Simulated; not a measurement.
# MgO: band gap under strain

Periclase (MgO), cubic, space group Fm3̄m (No. 225), a = 4.246 Å. The plane perpendicular to [001] was stretched or squeezed and the cell left free along [001], as in a thin film on a substrate; bands by Quantum ESPRESSO with PBE. The gap is that between the band edges, searched over the whole zone.

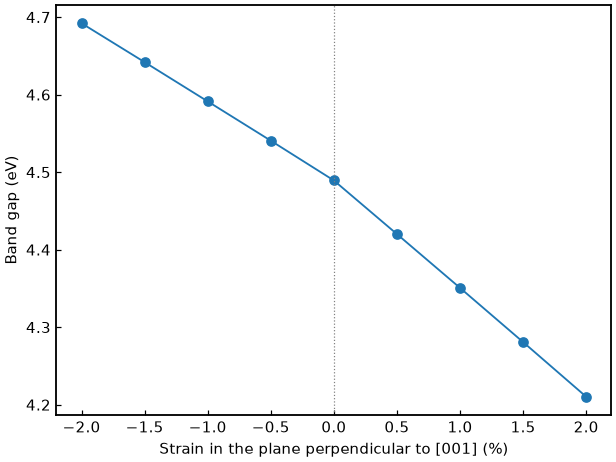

The gap is 4.49 eV without strain. At 0.5 % of compression it widens by 51 meV, at 0.5 % of stretching it narrows by 69 meV. The two slopes differ since strain splits band edges that are degenerate in the cubic crystal. PBE as a rule gives gaps that are too small; their change with strain is more reliable.

Values given without a source come from calculations.

Measured cost of this study's runs, whether or not they are used above (Quantum ESPRESSO's pw.x, PBE, MgO, 2 atoms, cutoff 60 Ry), all on 4 MPI ranks of Arm Neoverse V1, shared host:

| run | k-mesh | dense mesh | runs | wall time |
| --- | --- | --- | --- | --- |
| SCF | 8×8×8 | – | 22 | 2.5 to 4.1 s each |
| cell relaxation | 8×8×8 | – | 1 | 9.9 s |
| states at fixed density | 16×16×16 | 16×16×16 | 1 | 12 s |
| bands at fixed density | – | – | 18 | 4.3 to 8.8 s each |
| states at fixed density | 12×12×12 | 12×12×12 | 8 | 13 to 14 s each |

Each time is that of one step. Some steps read the files of earlier runs, which need not all be listed here.

[This study's Quantum ESPRESSO runs used version 7.5.]
